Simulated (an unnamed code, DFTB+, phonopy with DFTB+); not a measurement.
# SrO (P6_3/mmc): cheap methods against DFT phonons, part 2 of 3

Wanted: phonons of SrO (P6_3/mmc) from tight binding beside DFT.

unnamed code; DFT LDA, scalar-relativistic, plane waves, PAW (first level; the others are named where they enter).

So far. Step 2 (A probe with smearing): A gap of 2.9 eV opens on this mesh, so the crystal is taken as an insulator; the start stands at -5.6 GPa. Step 4 (Tight relaxation): The pressure is down to 7.4e-5 GPa, small enough for phonons.

**5. Linear response in the unnamed code**

Linear response needs no supercell and no finite shift, so it serves as the reference. The response to a field is asked too, for the Born charges and infrared strengths. Its interpolated bands hold the LO-TO term, so only solved modes are compared with the displaced cells.

File input.yaml:

```yaml
crystal:
  lattice:
    - [3.4776782581, 2.8e-09, 0.0]
    - [-1.7388391315, 3.0117577163, 0.0]
    - [0.0, 0.0, 6.0860098005]
  atoms:
    - { symbol: Sr, position: [0.3333333333, 0.6666666667, 0.25] }
    - { symbol: Sr, position: [0.6666666667, 0.3333333333, 0.75] }
    - { symbol: O, position: [0.0, 0.0, 0.0] }
    - { symbol: O, position: [0.0, 0.0, 0.5] }
kpoints:
  mp_grid: { grid: [6, 6, 4] }
hamiltonian:
  xc: lda
scf:
  occupations: { method: fixed }
output:
  eigenvalues: true
phonons:
  method: dfpt
  dielectric: true
  rigid_motions: translations
  qmesh: [3, 3, 2]
  temperatures: { t_max: 1000, t_step: 50 }
  qpath:
    path:
      - [[0.0, 0.0, 0.0], [0.5, 0.0, 0.0], [0.33333333, 0.33333333, 0.0], [0.0, 0.0, 0.0], [0.0, 0.0, 0.5], [0.5, 0.0, 0.5], [0.33333333, 0.33333333, 0.5], [0.0, 0.0, 0.5]]
      - [[0.5, 0.0, 0.5], [0.5, 0.0, 0.0]]
      - [[0.33333333, 0.33333333, 0.5], [0.33333333, 0.33333333, 0.0]]
    npoints: 12
```

On the command line:

```console
dft run input.yaml --threads 2 --pin off --max-ram 5120MiB --backend cpu --events-out ev --progress --plain --runs-dir out
```

Numbers of over 12 decimals in the logs are rounded to 6 here.

The program printed:

```text
Warning: phonons: the dynamical matrix that this run interpolates holds no multipole term above the dipole-dipole one, and a site of this crystal is no centre of inversion, so its interpolated transverse optical and acoustic branches and sound speeds can stay off near Gamma, and the density of states and the thermodynamics with them. What a run solves at a wave vector of phonons.qpoints, Gamma apart, where the deck admits one, is free of this, and under fd what a larger phonons.supercell samples
[...]
Crystal: 4 atoms, lattice volume = 63.744 Å³
Basis set: ecut = 420 eV, 1275 PW (Γ), exchange–correlation on 48×48×96 points (8 copies of the dense FFT grid, shifted against one another)
Bands: 20, of which v1, the nominal top of the filled ones, is band 16 counted from 1 (15 counted from 0)
Symmetry: 24 space group operations
k-points: 47 of 144 (irreducible under 2 space group operations, time reversal used)
[...]
SCF iter   1: F=—  HF=-8005.383857 eV  |F-HF|=—  |Δ(HF+E_count)|=         —  Δρ=1.46e-2  dr2=1.35e-1  ethr=1.77e-3  ⟨swp⟩=6.1  Hψ=5130  notcnv=0  defer=47
[...]
SCF iter   8: F=-8005.354011 eV  HF=-8005.354011 eV  |F-HF|=1.36e-11  |Δ(HF+E_count)|=  4.91e-10  Δρ=2.98e-7  dr2=4.92e-11  ethr=1.00e-12  ⟨swp⟩=10.8  Hψ=7202  notcnv=0
SCF 1 converged in 8 iterations: F = -8005.354011 eV  dr2 = 4.92e-11
[...]
DFPT response loops at Γ: preconditioner auto → Resta (q_TF=auto, 2.432 Å⁻¹)  ε∞=4.5 (no band partly filled); β = 1.00, the filter's whole step (`scf.mixing.beta` (0.50) is not read by the response loops at its default; to damp them type it under 1.00, their step now; it binds the ground state too); Broyden in place of MSR1
── the response to a field inside a basis, on 6×6×4 k-points: an SCF that follows is theirs, and a resumed run solves both again ──
Bands: 17, of which v1, the nominal top of the filled ones, is band 16 counted from 1 (15 counted from 0)
k-points: 24 of 144 (irreducible under 8 space group operations)
[...]
Eigensolver: Dense (24 Hₖ)
SCF iter   1: F=—  HF=-8005.358535 eV  |F-HF|=—  |Δ(HF+E_count)|=         —  Δρ=6.04e-4  dr2=4.01e-5  ethr=1.00e-1
[...]
SCF iter   4: F=-8005.358520 eV  HF=-8005.358520 eV  |F-HF|=6.45e-10  |Δ(HF+E_count)|=   4.82e-7  Δρ=3.20e-6  dr2=3.23e-9  ethr=5.54e-9
SCF 1 converged in 4 iterations: F = -8005.358520 eV  dr2 = 3.23e-9
[...]
NSCF: frozen V_eff on 21 k-points
[...]
DFPT response loops at q = (0, 0, -0.5) (fractional): preconditioner auto → Resta (q_TF=auto, 2.432 Å⁻¹)  ε∞=4.5 (no band partly filled); β = 1.00, the filter's whole step (`scf.mixing.beta` (0.50) is not read by the response loops at its default; to damp them type it under 1.00, their step now; it binds the ground state too); Broyden in place of MSR1
[...]
SCF converged after 8 iterations
Free energy (F): -8005.354011 eV
[...]
Internal energy: -8005.354011 eV  (E = F + TS)
E sigma→0 (E₀):  -8005.354011 eV
Fermi energy:    8.843918 eV
[...]
--- Band table (eV; the first three rows and the last of 47) ---
  k-point 0: bands = [... 12 lower, 7.7114, 7.9541, 7.9541, 8.8439, 12.0826, 13.8613, 13.9394, 15.1220]
  k-point 1: bands = [... 12 lower, 7.7315, 7.9021, 7.9021, 8.2107, 12.6645, 13.8866, 14.2239, 15.4342]
  k-point 2: bands = [... 12 lower, 7.8001, 7.8001, 7.8001, 7.8001, 13.6443, 13.6443, 14.9640, 14.9640]
  k-point 46: bands = [... 12 lower, 7.3306, 7.6024, 8.0153, 8.2331, 12.6830, 14.1417, 15.4719, 16.4431]
--- Phonons (Γ-DFPT): 4 representative perturbations + reference, on 47 of 144 k-points (Σ response iterations 12) ---
  k mesh reduced under 2 symmetry operations, with k and −k counted as one. Each operation leaves every solved perturbation unchanged. A smaller set is not considered because the run solves the response to a homogeneous field
  ASR residual: 4.782e-4 → 0.000e0 eV/Å²; symmetrization residual: 5.288e-6 eV/Å²
  ASR residual per site (eV/Å²): 4.78e-4 4.78e-4 8.04e-5 8.04e-5
  Γ frequencies (cm⁻¹): 0.00 0.00 0.00 123.79 123.79 213.96 213.96 232.49 245.04 274.13 274.13 485.42
  ε∞ (high-frequency dielectric tensor):
        3.934026     0.000000     0.000000
        0.000000     3.934026     0.000000
        0.000000     0.000000     4.165518
  ε⁰ (static dielectric tensor: ions relaxed, cell fixed):
       11.575991     0.000000    -0.000000
        0.000000    11.575991     0.000000
       -0.000000     0.000000    18.593701
  ε⁰ − ε∞ (ionic part):
        7.641965     0.000000    -0.000000
        0.000000     7.641965     0.000000
       -0.000000     0.000000    14.428182
  softest optical mode at Γ: 123.79 cm⁻¹; the repairs (sum rule, projections) moved no ω² at Γ by more than (1.60 cm⁻¹)²
  Born effective charges Z* (e; rows j = field, columns β = displacement):
    site 0:
         2.24329    0.00000    0.00000
         0.00000    2.24329    0.00000
        -0.00000    0.00000    2.61422
    site 1:
         2.24329    0.00000    0.00000
         0.00000    2.24329    0.00000
        -0.00000    0.00000    2.61422
    site 2:
        -2.24329   -0.00000   -0.00000
        -0.00000   -2.24329   -0.00000
         0.00000    0.00000   -2.61422
    site 3:
        -2.24329   -0.00000   -0.00000
        -0.00000   -2.24329    0.00000
        -0.00000   -0.00000   -2.61422
  Z* charge neutrality: 1.862e-3 e pre-enforcement
  solved inside a basis spanned on kpoints, on 6×6×4 k-points, its susceptibility summed on 12×12×6: ε∞ is read to err by 1.2e-2, Z* by 1.6e-2 e (field_mesh: kpoints solves on kpoints); Z* is corrected for what the basis lacks
  optical modes at Γ without the LO–TO term, one row a degenerate level:
      ω (cm⁻¹)  modes    IR ((D/Å)²/amu)
        123.79      2             0.0000
        213.96      2             0.0000
        232.49      1            23.3089
        245.04      1             0.0000
        274.13      2            34.3272
        485.42      1             0.0000
  optical modes at Γ + LO–TO along q̂ = [1.0000, 0.0000, 0.0000]:
      ω (cm⁻¹)  modes    IR ((D/Å)²/amu)
        123.79      2             0.0000
        213.96      2             0.0000
        232.49      1            23.3089
        245.04      1             0.0000
        274.13      1            17.1636
        470.24      1            17.1636
        485.42      1             0.0000
  optical modes at Γ + LO–TO along q̂ = [0.0000, 1.0000, 0.0000]:
      ω (cm⁻¹)  modes    IR ((D/Å)²/amu)
        123.79      2             0.0000
        213.96      2             0.0000
        232.49      1            23.3089
        245.04      1             0.0000
        274.13      1            17.1636
        470.24      1            17.1636
        485.42      1             0.0000
  optical modes at Γ + LO–TO along q̂ = [0.0000, 0.0000, 1.0000]:
      ω (cm⁻¹)  modes    IR ((D/Å)²/amu)
        123.79      2             0.0000
        213.96      2             0.0000
        245.04      1             0.0000
        274.13      2            34.3272
        485.42      1             0.0000
        491.20      1            23.3089
--- Phonons (arbitrary-q DFPT): 6 irreducible q on the 3×3×2 mesh ---
  q = [0.0000, 0.0000, 0.0000] (star 1, of the zone-centre solve; hermiticity 8.61e-7, symmetrization 4.23e-7): -0.00 0.00 0.00 123.79 123.79 213.96 213.96 232.49 245.04 274.13 274.13 485.42
  q = [0.0000, 0.0000, -0.5000] (star 1, 4 solved perturbations in 131 linear systems a pass and spin channel, the states on 47 of 144 k-point pairs; hermiticity 9.13e-8, symmetrization 4.56e-8): 76.41 76.41 76.41 76.41 170.20 170.20 251.13 251.13 251.13 251.13 490.52 490.52
[...]
sum rule: each row above includes the acoustic sum rule's correction from the zone centre's row sums; it moved no ω² by more than (1.22 cm⁻¹)²
  mesh force constants: q→R imaginary residual 1.44e-16; ASR residual 4.782e-4 → 0.000e0 eV/Å²; symmetrization residual 1.066e-14 eV/Å²
  interpolated dispersion: 112 rows × 12 modes
  density of states and harmonic sums: on the 21×21×10 q-mesh, interpolated from the force constants of a 3×3×2 supercell (with the dipole–dipole term)
  largest difference from the sums on the solved wave vectors: F 3.43e-2 eV, S 4.88e-5 and C_V 1.42e-5 eV/K
  zero-point energy: 0.173759 eV/cell   skipped modes (ω ≤ 0): 3   left out of the sums: 5.67e-5 of the cell's modes: C_V's classical limit lies that fraction below 3 k_B per atom; for a crystal, a wire or a layer, F and S can be off by more, and a phonons.interpolated_qmesh denser along its periods is the remedy for the sampling
```

Run time: 59 s. Hardware: 2 threads of Intel Xeon Platinum 8488C (Sapphire Rapids), shared host; peak memory 0.67 GiB.

Numbers from this step:

```yaml
sum_rule_residual_before_enforcement: 4.78e-4 eV/Å²
miss_of_the_charge_sum_rule: 0.001862 e
estimated_error_of_the_dielectric_tensor: 0.01176
estimated_error_of_the_born_charges: 0.01639 e
lowest_frequency_on_the_path: 0 cm⁻¹
share_of_modes_beyond_3i_cm_minus1_on_the_dense_interpolated_mesh: 0
mean_frequency: 233.6 cm⁻¹
debye_temperature_second_moment: 476 K
logarithmic_mean_frequency: 208.7 cm⁻¹
highest_optical_zone_centre_mode_no_lo_to_term: 485.4 cm⁻¹
lowest_optical_zone_centre_mode: 123.8 cm⁻¹
mean_high_frequency_dielectric_constant: 4.011
largest_born_charge_in_size_third_of_the_trace: 2.367 e
mean_static_dielectric_constant: 13.92
```

Frequencies (cm⁻¹) at each irreducible wavevector; negative means imaginary. Frequencies by wavevector:

```tsv
q (fractions)	star	mode 1	mode 2	mode 3	mode 4	mode 10	mode 11	mode 12
0 0 0	1	0	0	0	123.8	274.1	274.1	485.4
0 0 -0.5	1	76.41	76.41	76.41	76.41	251.1	490.5	490.5
0 0.3333 0	6	93.33	94.48	133.1	173.3	291.9	402.1	451.7
0 0.3333 -0.5	6	116	116	128	128	319.4	404.2	404.2
0.3333 0.3333 0	2	135.9	135.9	156.1	180.9	351.9	351.9	381.2
0.3333 0.3333 -0.5	2	122.3	122.3	180.5	180.5	332.2	365.1	365.1
```

No LO-TO term; unit eigenvectors of the mass-weighted matrix. Modes at Γ, with each element's share of the kinetic energy:

```tsv
mode	frequency (cm⁻¹)	Sr %	O %
1	0.0	85	15
2	0.0	85	15
3	0.0	85	15
4	123.8	100	0
5	123.8	100	0
6	214.0	0	100
7	214.0	0	100
8	232.5	15	85
9	245.0	100	0
10	274.1	15	85
11	274.1	15	85
12	485.4	0	100
```

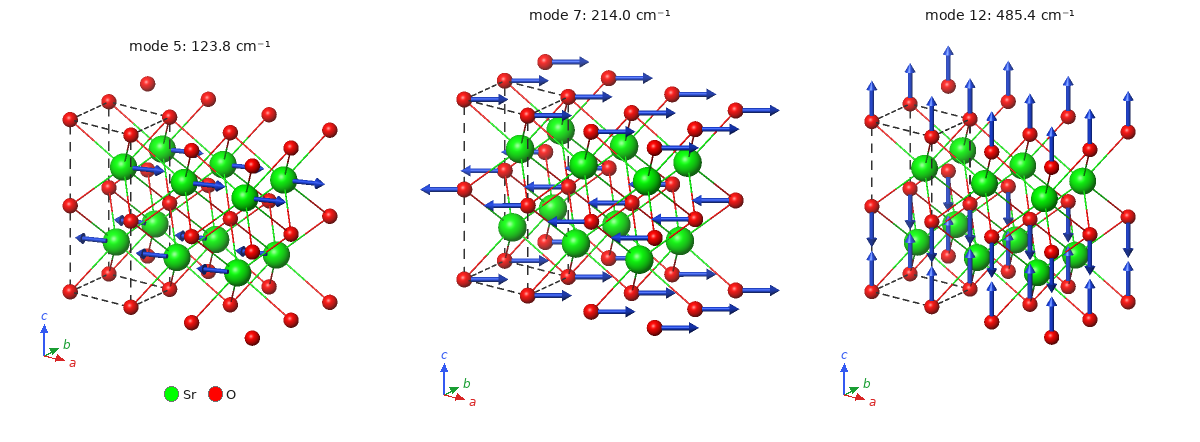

Displacement patterns of modes 5, 7 and 12 at Γ; arrows are exaggerated. Bonds to atoms that aren't drawn are left out. 3×2×1 cells are drawn. Some periodic images of atoms are drawn too.

Transverse modes. Lines of the infrared spectrum (strongest = 100):

```tsv
position (cm⁻¹)	label	IR intensity ((D/Å)²/amu), degenerate modes summed, relative
124	E2g	0.0
214	E2u	0.0
232	A2u	68
245	B1g	0.0
274	E1u	100
485	B2u	0.0
```

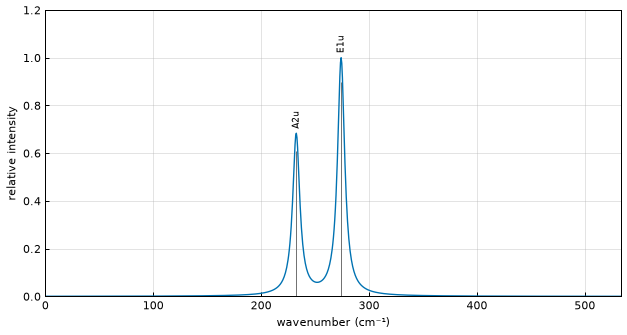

The infrared spectrum, broadened with Lorentzians of width 8 cm⁻¹; bars mark the lines.

The lowest mode on the 3×3×2 mesh, acoustic ones at Γ apart, lies at 76 cm⁻¹.

**6. The level's own cell, DFTB+ GFN1-xTB**

A level has its own equilibrium cell, which is sought here; levels that aren't relaxed below take the first one's cell. Extended tight binding keeps a minimal basis and fitted matrix elements, to save cost against DFT; its parameters were fitted to molecules.

This step: GFN1-xTB tight binding, periodic (DFTB+ 25.1).

File relax.py:

```python
import os
import numpy as np
from ase.io import read, write
from ase.units import Rydberg
from ase.calculators.dftb import Dftb
from ase.constraints import FixSymmetry
from ase.optimize import BFGS
from ase.filters import FrechetCellFilter

def calculator(label):
    return Dftb(label=label, directory=label, kpts={'size': (6, 6, 4), 'gamma': True}, Hamiltonian_='xTB', Hamiltonian_Method='GFN1-xTB', Hamiltonian_SCCTolerance=1e-8, Hamiltonian_MaxSCCIterations=200, Hamiltonian_Filling='Fermi { Temperature [K] = 300 }', Hamiltonian_Mixer='Broyden { MixingParameter = 0.1 }')

atoms = read('POSCAR')
atoms.set_constraint(FixSymmetry(atoms))
atoms.calc = calculator('relax')
opt = BFGS(FrechetCellFilter(atoms), trajectory='relax.traj')
if not opt.run(fmax=0.002, steps=60):
    raise RuntimeError('relaxation not converged')
print('cell', atoms.cell.cellpar().round(4), 'volume per atom', round(atoms.get_volume() / len(atoms), 4))
atoms.set_constraint()
if not os.environ.get('OMPI_COMM_WORLD_RANK', '0').strip('0'):
    write('POSCAR_relaxed', atoms, format='vasp', direct=True, parallel=False)
```

File POSCAR:

```
Sr O 
 1.0000000000000000
     3.4776782581439556    0.0000000028143672   -0.0000000000000000
    -1.7388391315092913    3.0117577163342983   -0.0000000000000000
    -0.0000000000000000   -0.0000000000000000    6.0860098004780427
 Sr  O  
   2   2
Direct
  0.3333333333333333  0.6666666666666667  0.2500000000000000
  0.6666666666666667  0.3333333333333331  0.7499999999999999
  0.0000000000000000  0.0000000000000000  0.0000000000000000
  0.0000000000000000  0.0000000000000000  0.5000000000000000
```

On the command line:

```console
OMP_NUM_THREADS=2 python relax.py
```

The program printed:

```text
[clock times left out]
Step          Energy          fmax
BFGS:    0     -296.007439        4.903464
BFGS:    1     -296.351821        3.315419
BFGS:    2     -296.507526        4.340127
BFGS:    3     -296.819854        4.637910
BFGS:    4     -296.310931       12.218353
BFGS:    5     -298.108117        1.658917
BFGS:    6     -298.058596        1.804132
BFGS:    7     -298.204037        0.547746
BFGS:    8     -298.206211        0.290735
BFGS:    9     -298.206923        0.026522
BFGS:   10     -298.206928        0.000585
cell [  3.7875   3.7875   5.6969  90.      90.     120.    ] volume per atom 17.6933
```

The steps of the relaxation:

```tsv
step	energy less that of the first step (eV)	volume (Å³)
1	0.0000	63.74
2	-0.3444	63.08
3	-0.5001	62.56
4	-0.8124	63.78
5	-0.3035	71.55
6	-2.1007	69.47
7	-2.0512	72.28
8	-2.1966	70.80
9	-2.1988	70.75
10	-2.1995	70.77
11	-2.1995	70.77
```

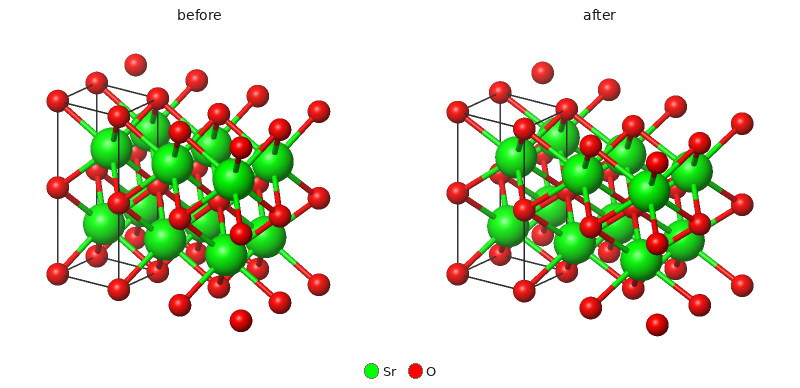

Before and after, at one scale. Bonds to atoms that aren't drawn are left out.

```tsv
conventional cell, symmetrised	before	after	change
a (Å)	3.478	3.787	+8.9 %
b (Å)	3.478	3.787	+8.9 %
c (Å)	6.086	5.697	-6.4 %
volume (Å³/atom)	15.94	17.69	+11.0 %
```

Final coordinates:

```xyz
4
Lattice="3.7875 0.0000 0.0000 -1.8937 3.2800 0.0000 0.0000 0.0000 5.6969" Properties=species:S:1:pos:R:3 pbc="T T T"
Sr    0.0000    2.1867    1.4242
Sr    1.8937    1.0933    4.2727
O     0.0000    0.0000    0.0000
O     0.0000    0.0000    2.8485
```

Numbers from this step:

| Quantity | Value |
| --- | --- |
| volume per atom | 17.69 Å³ |

Its volume is 11.0 % above that of the first level.

**7. Displaced cells, DFTB+ GFN1-xTB (own cell)**

Moving one atom of a 3×3×2 supercell by 0.03 Å and reading all forces gives a row of force constants; symmetry keeps the number of cells small.

File forces.py:

```python
import os
import numpy as np
from ase.io import read, write
from ase.units import Rydberg
from ase.calculators.dftb import Dftb
from glob import glob

def calculator(label):
    return Dftb(label=label, directory=label, kpts={'size': (2, 2, 2), 'gamma': True}, Hamiltonian_='xTB', Hamiltonian_Method='GFN1-xTB', Hamiltonian_SCCTolerance=1e-8, Hamiltonian_MaxSCCIterations=200, Hamiltonian_Filling='Fermi { Temperature [K] = 300 }', Hamiltonian_Mixer='Broyden { MixingParameter = 0.1 }')

forces = []
for name in sorted(glob('POSCAR-*')):
    atoms = read(name, format='vasp')
    atoms.calc = calculator(name.replace('POSCAR', 'disp'))
    forces.append(atoms.get_forces())
    print(name, 'energy', round(atoms.get_potential_energy(), 6), 'eV  largest force', round(float(abs(forces[-1]).max()), 5), 'eV/A', flush=True)
np.save('forces.npy', np.array(forces))
```

File POSCAR:

```
Sr O 
 1.0000000000000000
     3.7874645656278743    0.0000000000000000    0.0000000000000000
    -1.8937322828139376    3.2800405297671338    0.0000000000000000
     0.0000000000000000    0.0000000000000000    5.6969458999999993
 Sr  O  
   2   2
Direct
  0.3333333333333333  0.6666666666666666  0.2500000000000000
  0.6666666666666666  0.3333333333333333  0.7500000000000000
  0.0000000000000000  0.0000000000000000  0.0000000000000000
  0.0000000000000000  0.0000000000000000  0.5000000000000000
```

File displace.py:

```python
import phonopy
from phonopy.interface.calculator import read_crystal_structure, write_supercells_with_displacements
cell, info = read_crystal_structure('POSCAR', interface_mode='vasp')
ph = phonopy.Phonopy(cell, supercell_matrix=[3, 3, 2], primitive_matrix='P')
ph.generate_displacements(distance=0.03)
write_supercells_with_displacements('vasp', ph.supercell, ph.supercells_with_displacements)
ph.save('phonopy_disp.yaml')
print(len(ph.supercells_with_displacements), 'displaced supercells of', len(ph.supercell), 'atoms')
```

On the command line:

```console
python displace.py
OMP_NUM_THREADS=2 python forces.py
```

The program printed:

```text
POSCAR-001 energy -5367.698206 eV  largest force 1.47327 eV/A
POSCAR-002 energy -5367.714852 eV  largest force 0.78179 eV/A
```

The largest force components lie between 0.78 and 1.5 eV/Å.

(Part 2 of 3 ends here.)

[Host names and launcher messages were left out of these logs when they were recorded.]

[Logs are printed without paths, hosts, clocks, repeated set-up lines and the standing remarks that a program may print on its own settings, such as how far it seeks lower states.]

[Hosts, paths, dates, database ids (printed as entryN), source tags and the programs' standing remarks are cut or masked in the printed files.]
